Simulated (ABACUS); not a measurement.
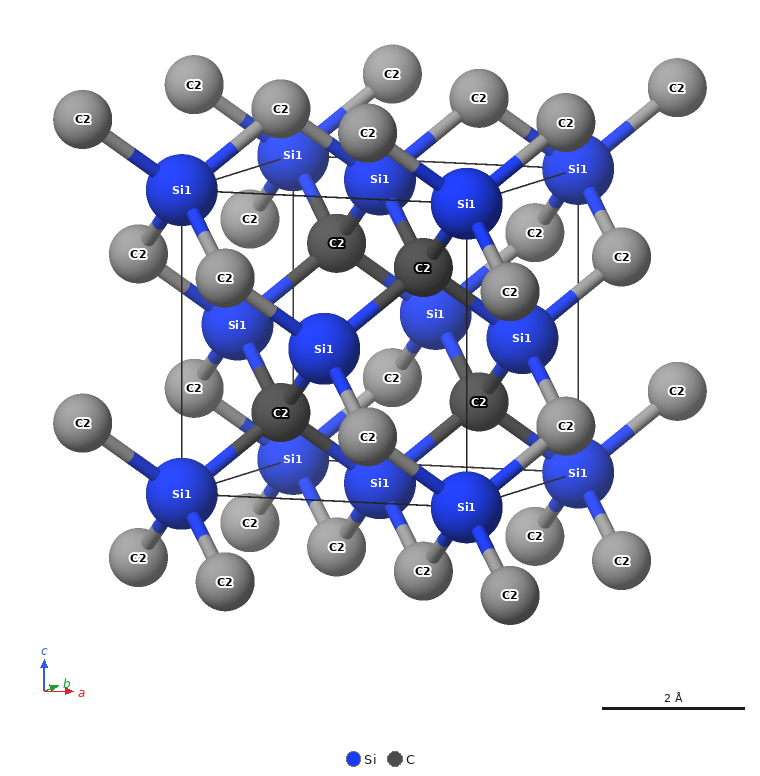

**Figure 1.** The structure (ball-and-stick view of the cell 4 times as large as that of the calculation, set on its symmetry axes, seen slightly off an axis; neighbours outside the cell are drawn fainter; atoms are numbered from 1 in the order of the input). Near neighbours in the crystal (not all of them lie inside the picture): Si has 4 C at 1.87 Å; C has 4 Si at 1.87 Å.

# Run report: SiC, single-point calculation at one volume of an equation of state (part 1 of 2)

SiC (F-43m, 2 atoms in the cell), computed with Kohn-Sham DFT of a periodic cell, B86bPBE, unnamed-code NC PBE, no spin polarisation (ABACUS 3.10.1).

The structure derives from an entry of the Crystallography Open Database. It belongs to a series of runs on one base structure; here: volume scaled by 0.98.

### Input
```python
"""ABACUS run from a structure file: ASE reads it, the script writes STRU, KPT and INPUT."""
import re
import subprocess
from ase.io import read
from ase.units import Bohr

atoms = read("POSCAR")
atoms = atoms[(-atoms.numbers).argsort(kind="stable")]  # ABACUS lists atoms element by element
pseudo = {'Si': 'Si.upf', 'C': 'C.upf'}
orbital = {}
magmoms = None
kmesh = [8, 8, 8]
params = {
    'suffix': 'SiC',
    'calculation': 'scf',
    'basis_type': 'pw',
    'pseudo_dir': './',
    'symmetry': 1,
    'dft_functional': 'GGA_X_B86_MGC+GGA_C_PBE',
    'ecutwfc': 82,
    'pseudo_rcut': 10,
    'nspin': 1,
    'nbands': 8,
    'ks_solver': 'dav',
    'smearing_method': 'fd',
    'smearing_sigma': 0.00367493,
    'scf_thr': 1e-08,
    'scf_nmax': 100,
    'mixing_type': 'broyden',
    'mixing_beta': 0.7,
    'cal_force': 1,
    'cal_stress': 1,
    'kpar': 4,
}

symbols = atoms.get_chemical_symbols()
elements = list(dict.fromkeys(symbols))
lines = ["ATOMIC_SPECIES"] + [f"{e} {atoms.get_masses()[symbols.index(e)]:.4f} {pseudo[e]}" for e in elements]
if orbital:
    lines += ["", "NUMERICAL_ORBITAL"] + [orbital[e] for e in elements]
lines += ["", "LATTICE_CONSTANT", f"{1 / Bohr:.10f}", "", "LATTICE_VECTORS"]
lines += [" ".join(f"{x:.10f}" for x in v) for v in atoms.cell]
lines += ["", "ATOMIC_POSITIONS", "Direct"]
for e in elements:
    lines += ["", e, "0.0", str(symbols.count(e))]
    for i, p in enumerate(atoms.get_scaled_positions(wrap=False)):
        if symbols[i] == e:
            mag = "" if magmoms is None else " mag " + " ".join(str(x) for x in (magmoms[i] if isinstance(magmoms[i], list) else [magmoms[i]]))
            lines.append(" ".join(f"{x:.10f}" for x in p) + " 1 1 1" + mag)
open("STRU", "w").write("\n".join(lines) + "\n")
open("KPT", "w").write("K_POINTS\n0\nGamma\n%d %d %d 0 0 0\n" % tuple(kmesh))
open("INPUT", "w").write("INPUT_PARAMETERS\n" + "".join(f"{k:<20s}{v}\n" for k, v in params.items()))

done = subprocess.run(['mpirun', '-np', '4', 'abacus'])
if done.returncode:
    raise SystemExit(done.returncode)
log = open("OUT.SiC/running_scf.log").read()
print("final energy (eV):", re.findall(r"FINAL_ETOT_IS (\S+)", log))
```

### File POSCAR
```
SiC
1.0
    0.0000000000      2.1643753983      2.1643753983
    2.1643753983      0.0000000000      2.1643753983
    2.1643753983      2.1643753983      0.0000000000
Si C
1 1
Direct
    0.0000000000      0.0000000000      0.0000000000
    0.7500000000      0.7500000000      0.7500000000
```

### File INPUT
```
INPUT_PARAMETERS
suffix              SiC
calculation         scf
basis_type          pw
pseudo_dir          ./
symmetry            1
dft_functional      GGA_X_B86_MGC+GGA_C_PBE
ecutwfc             82
pseudo_rcut         10
nspin               1
nbands              8
ks_solver           dav
smearing_method     fd
smearing_sigma      0.00367493
scf_thr             1e-08
scf_nmax            100
mixing_type         broyden
mixing_beta         0.7
cal_force           1
cal_stress          1
kpar                4
```

### File STRU
```
ATOMIC_SPECIES
Si 28.0850 Si.upf
C 12.0110 C.upf

LATTICE_CONSTANT
1.8897261258

LATTICE_VECTORS
0.0000000000 2.1643753983 2.1643753983
2.1643753983 0.0000000000 2.1643753983
2.1643753983 2.1643753983 0.0000000000

ATOMIC_POSITIONS
Direct

Si
0.0
1
0.0000000000 0.0000000000 -0.0000000000 1 1 1

C
0.0
1
0.7500000000 0.7500000000 0.7500000000 1 1 1
```

### File KPT
```
K_POINTS
0
Gamma
8 8 8 0 0 0
```

Command:
```bash
OMP_NUM_THREADS=1 python run_abacus.py > log
```

### Output
```
ABACUS v3.10.1

               Atomic-orbital Based Ab-initio Computation at UStc

 ------------------------------------------------------------------------------------

 READING GENERAL INFORMATION
                           global_out_dir = OUT.SiC/
                           global_in_card = INPUT
                               pseudo_dir = ./
                              orbital_dir =
                                    DSIZE = 4
                                    GSIZE = 1

 READING UNITCELL INFORMATION
                                    ntype = 2
                  lattice constant (Bohr) = 1.88973
              lattice constant (Angstrom) = 1

 READING ATOM TYPE 1
                               atom label = Si
                      L=0, number of zeta = 1
                      L=1, number of zeta = 1
                      L=2, number of zeta = 1
             number of atom for this type = 1

 READING ATOM TYPE 2
                               atom label = C
                      L=0, number of zeta = 1
                      L=1, number of zeta = 1
                      L=2, number of zeta = 1
             number of atom for this type = 1

                        TOTAL ATOM NUMBER = 2
DIRECT COORDINATES
    atom                   x                   y                   z     mag                  vx                  vy                  vz
taud_Si1            0.0000000000        0.0000000000        0.0000000000  0.0000        0.0000000000        0.0000000000        0.0000000000
taud_C1            0.7500000000        0.7500000000        0.7500000000  0.0000        0.0000000000        0.0000000000        0.0000000000

                          Volume (Bohr^3) = 136.844
                             Volume (A^3) = 20.2781

 Lattice vectors: (Cartesian coordinate: in unit of a_0)
                   +0            +2.16438            +2.16438
             +2.16438                  +0            +2.16438
             +2.16438            +2.16438                  +0
 Reciprocal vectors: (Cartesian coordinate: in unit of 2 pi/a_0)
            -0.231014           +0.231014           +0.231014
            +0.231014           -0.231014           +0.231014
            +0.231014           +0.231014           -0.231014
 The esolver type has been set to : ksdft_pw

                PAO radial cut off (Bohr) = 10

 Read in pseudopotential file is Si.upf
                     pseudopotential type = NC
          exchange-correlation functional = PBE
                 nonlocal core correction = 1
                        valence electrons = 4
                                     lmax = 2
                           number of zeta = 2
                     number of projectors = 6
                           L of projector = 0
                           L of projector = 0
                           L of projector = 1
                           L of projector = 1
                           L of projector = 2
                           L of projector = 2
 XC functional updated to : GGA_X_B86_MGC+GGA_C_PBE
          exchange-correlation functional = GGA_X_B86_MGC+GGA_C_PBE
                PAO radial cut off (Bohr) = 10

 Read in pseudopotential file is C.upf
                     pseudopotential type = NC
          exchange-correlation functional = PBE
                 nonlocal core correction = 1
                        valence electrons = 4
                                     lmax = 1
                           number of zeta = 2
                     number of projectors = 4
                           L of projector = 0
                           L of projector = 0
                           L of projector = 1
                           L of projector = 1
 XC functional updated to : GGA_X_B86_MGC+GGA_C_PBE
          exchange-correlation functional = GGA_X_B86_MGC+GGA_C_PBE
     initial pseudo atomic orbital number = 8

 SETUP THE ELECTRONS NUMBER
            electron number of element Si = 4
      total electron number of element Si = 4
             electron number of element C = 4
       total electron number of element C = 4
            AUTOSET number of electrons:  = 8
                           occupied bands = 4
                                   NBANDS = 8
                                   NLOCAL = 18

 SETUP THE PLANE WAVE BASIS
 energy cutoff for charge/potential (unit:Ry) = 328
            fft grid for charge/potential = [ 36, 36, 36 ]
                        fft grid division = [ 1, 1, 1 ]
        big fft grid for charge/potential = [ 36, 36, 36 ]
                                     nbxx = 46656
                                     nrxx = 46656

 SETUP PLANE WAVES FOR CHARGE/POTENTIAL
                    number of plane waves = 13731
                         number of sticks = 757

 PARALLEL PW FOR CHARGE/POTENTIAL
     PROC   COLUMNS(POT)             PW
        1            757          13731
 --------------- sum -------------------
        1            757          13731
                            number of |g| = 187
                                  max |g| = 29.6188
                                  min |g| = 0

----------- Double Check Mixing Parameters Begin ------------
mixing_type: broyden
mixing_beta: 0.7
mixing_gg0: 1
mixing_gg0_min: 0.1
mixing_ndim: 8
----------- Double Check Mixing Parameters End ------------

 LATTICE VECTORS: (CARTESIAN COORDINATE: IN UNIT OF A0)
                   +0            +2.16438            +2.16438
             +2.16438                  +0            +2.16438
             +2.16438            +2.16438                  +0
                       right hand lattice = 1
                                   NORM_A = 3.06089
                                   NORM_B = 3.06089
                                   NORM_C = 3.06089
                           ALPHA (DEGREE) = 60
                           BETA  (DEGREE) = 60
                           GAMMA (DEGREE) = 60

 The lattice vectors have been changed (STRU_SIMPLE.cif)

(for optimal symmetric configuration:)
                             BRAVAIS TYPE = 3
                     BRAVAIS LATTICE NAME = 03. Cubic F (face-centered)
                                    ibrav = 3
                                    IBRAV = 3
                                  BRAVAIS = FACE CENTERED CUBIC
                       LATTICE CONSTANT A = 4.32875
Original cell was already a primitive cell.
                        ROTATION MATRICES = 48
              PURE POINT GROUP OPERATIONS = 24
                   SPACE GROUP OPERATIONS = 24
                                       C2 = 3
                                       C3 = 8
                                       C4 = 0
                                       C6 = 0
                                       S1 = 6
                                       S3 = 0
                                       S4 = 6
                                       S6 = 0
                              POINT GROUP = T_d
                                       C2 = 3
                                       C3 = 8
                                       C4 = 0
                                       C6 = 0
                                       S1 = 6
                                       S3 = 0
                                       S4 = 6
                                       S6 = 0
               POINT GROUP IN SPACE GROUP = T_d

 SETUP K-POINTS
                                    nspin = 1
                   Input type of k points = Monkhorst-Pack(Gamma)
                                   nkstot = 512
                       right hand lattice = 1
(for reciprocal lattice: )
                             BRAVAIS TYPE = 2
                     BRAVAIS LATTICE NAME = 02. Cubic I (body-centered)
                                    ibrav = 2
                       right hand lattice = 1
(for k-lattice: )
                             BRAVAIS TYPE = 2
                     BRAVAIS LATTICE NAME = 02. Cubic I (body-centered)
                                    ibrav = 2
                       right hand lattice = 1
                        ROTATION MATRICES = 48
                               nkstot_ibz = 29
K-POINTS REDUCTION ACCORDING TO SYMMETRY
     IBZ    DIRECT_X    DIRECT_Y    DIRECT_Z  WEIGHT  ibz2bz
       1  0.00000000  0.00000000  0.00000000  0.0020       0
       2  0.12500000  0.12500000  0.12500000  0.0156       1
       3  0.25000000  0.25000000  0.25000000  0.0156       2
       4  0.37500000  0.37500000  0.37500000  0.0156       3
       5  0.50000000  0.50000000  0.50000000  0.0078       4
       6  0.12500000  0.12500000  0.00000000  0.0117       9
       7  0.25000000  0.25000000  0.12500000  0.0469      10
       8  0.37500000  0.37500000  0.25000000  0.0469      11
       9  0.50000000  0.50000000  0.37500000  0.0469      12
      10  0.50000000  0.37500000  0.37500000  0.0469      13
      11  0.37500000  0.25000000  0.25000000  0.0469      14
      12  0.12500000  0.12500000  0.25000000  0.0234      15
      13  0.25000000  0.25000000  0.00000000  0.0117      18
      14  0.37500000  0.37500000  0.12500000  0.0469      19
      15  0.50000000  0.50000000  0.25000000  0.0469      20
      16 -0.37500000  0.37500000  0.37500000  0.0469      21
      17  0.50000000  0.25000000  0.25000000  0.0234      22
      18  0.37500000  0.37500000  0.00000000  0.0117      27
      19  0.50000000  0.50000000  0.12500000  0.0469      28
      20 -0.25000000  0.37500000  0.37500000  0.0234      29
      21  0.50000000  0.50000000  0.00000000  0.0059      36
      22  0.37500000  0.25000000  0.12500000  0.0469      83
      23  0.50000000  0.37500000  0.25000000  0.0938      84
      24  0.50000000  0.37500000 -0.37500000  0.0469      85
      25  0.50000000  0.37500000  0.12500000  0.0469      92
      26  0.50000000  0.37500000 -0.25000000  0.0938      93
      27 -0.37500000  0.37500000  0.25000000  0.0469      94
      28 -0.12500000  0.50000000  0.37500000  0.0234     101
      29  0.50000000  0.25000000 -0.25000000  0.0117     166

                               nkstot now = 29
[... K-POINTS DIRECT COORDINATES: 29 rows ...]

           k-point number in this process = 8
       minimum distributed K point number = 7
[... stars of the k points ...]

[... K-POINTS CARTESIAN COORDINATES: 8 rows ...]

[... K-POINTS DIRECT COORDINATES: 8 rows ...]
```
